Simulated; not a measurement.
# V_O(1) in ZnP₂O₆ by LDA and PBEsol

An O vacancy (V_O(1)) in ZnP₂O₆ (C2/c), in a supercell of 72 atoms, run with LDA and with PBEsol, both on PBEsol geometries, the first with 1 × 1 × 1 k-points, the second with 2 × 2 × 2 k-points. Chemical potentials are those of the pure elements in each functional. For O this is the O-rich limit, where the defect costs the most; other conditions shift all charge states alike. Each panel has its own valence edge at zero. The table lists the levels that lie inside the gap in both.

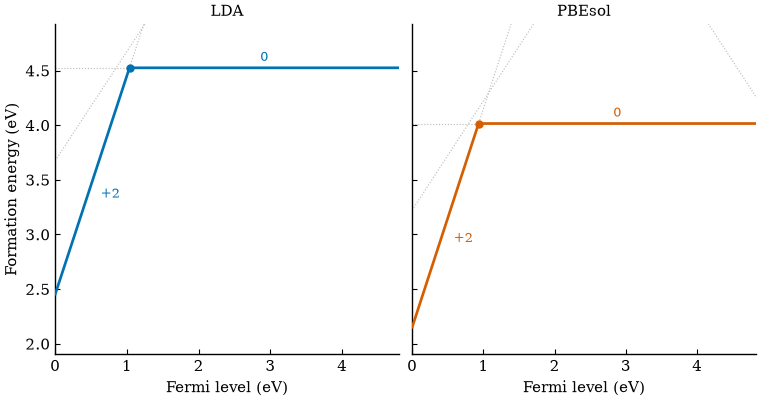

| level above the valence edge (eV) | LDA | PBEsol |
| --- | --- | --- |
| ε(+2/0) | 1.04 | 0.93 |
| gap | 4.79 | 4.82 |

The gap opens from 4.79 eV in LDA to 4.82 eV in PBEsol. Through the gap the lowest state goes +2 → 0 in both. ε(+2/0) moves down by 0.10 eV, counted from each one's valence edge. Under these conditions the neutral defect costs 4.52 eV in LDA and 4.02 eV in PBEsol. The k-points differ too, so differences of a tenth of an eV needn't come from the functional. Charge states from +2 to −1 were run. Dotted lines continue the other charge states. Whether ZnP₂O₆ takes this structure at room conditions isn't tested here.

Unless a measurement is named, the values are calculated.

Measured cost of this study's runs, whether or not they are used above, all on 4 threads of Arm Neoverse V2, shared host:

| run | level | formula | atoms | charge | k-mesh | cutoff | runs | wall time |
| --- | --- | --- | --- | --- | --- | --- | --- | --- |
| relaxation of atoms | PBEsol, spin-polarised | Zn8P16O47 | 71 | -1 to +1 | 1×1×1 | 420 eV | 2 | 2.7 to 7.5 min each |
| relaxation of atoms | PBEsol | Zn8P16O47 | 71 | 0 to +2 | 1×1×1 | 420 eV | 2 | 1.8 to 3.3 min each |
| relaxation of atoms | PBEsol | ZnP2O6 | 36 | 0 | 1×1×2 | 420 eV | 1 | 7.3 s |
| SCF and bands | PBEsol | ZnP2O6 | 18 | 0 | 5×5×6 | 420 eV | 2 | 55 to 56 s each |
| SCF and fields at the nuclei, from a saved state | PBEsol, spin-polarised | Zn8P16O47 | 71 | -1 to +1 | 2×2×2 | 420 eV | 2 | 2.4 to 2.7 min each |
| SCF, from a saved state | PBEsol | Zn8P16O47 | 71 | 0 to +2 | 2×2×2 | 420 eV | 5 | 77 to 81 s each |
| SCF | PBEsol | ZnP2O6 | 36 | 0 | 2×2×4 | 420 eV | 1 | 20 s |
| place-levels (post-processing) | PBEsol | Zn8P16O47 | 71 | 0 | – | – | 1 | 0.4 s |
| SCF | LDA, spin-polarised | Zn8P16O47 | 71 | -1 to +1 | 1×1×1 | 420 eV | 2 | 45 s each |
| SCF | LDA | Zn8P16O47 | 71 | 0 to +2 | 1×1×1 | 420 eV | 2 | 18 s each |
| SCF | LDA | ZnP2O6 | 36 | 0 | 1×1×2 | 420 eV | 1 | 5.1 s |
| SCF and bands | LDA | ZnP2O6 | 18 | 0 | 5×5×6 | 420 eV | 1 | 52 s |
| place-levels (post-processing) | LDA | Zn8P16O47 | 71 | 0 | – | – | 1 | 0.21 s |

Each time is that of one step. Some steps read the files of earlier runs, which need not all be listed here.
